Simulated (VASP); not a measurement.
# Electron bands of MgTe

MgTe, hexagonal, space group P6₃mc (No. 186), a = 4.512 Å and c = 7.323 Å. The bands below were calculated in VASP with the LDA functional (a plane-wave cutoff of 350 eV and 6 × 6 × 4 k-points). Dots are the computed points. Zero is the top of the valence band.

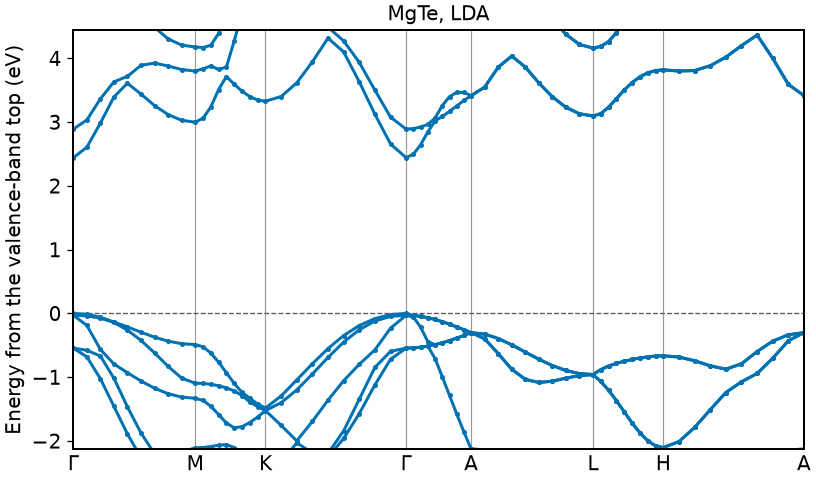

## Exercises

1. Where on the path does the valence band peak?
2. Where does the lowest empty state lie?
3. Is the gap on this path direct, and how large is it?

## Answers

1. At Γ.
2. At Γ.
3. Direct, 2.44 eV.

LDA as a rule gives too small a gap, so the measured one is probably larger. No spin–orbit coupling is included, which for Te changes the bands noticeably.

The run (VASP, SCF and bands, LDA, MgTe, 4 atoms, k-mesh 6×6×4, cutoff 350 eV) took 11 s on 8 MPI ranks of Intel Xeon Platinum 8488C (Sapphire Rapids), shared host.
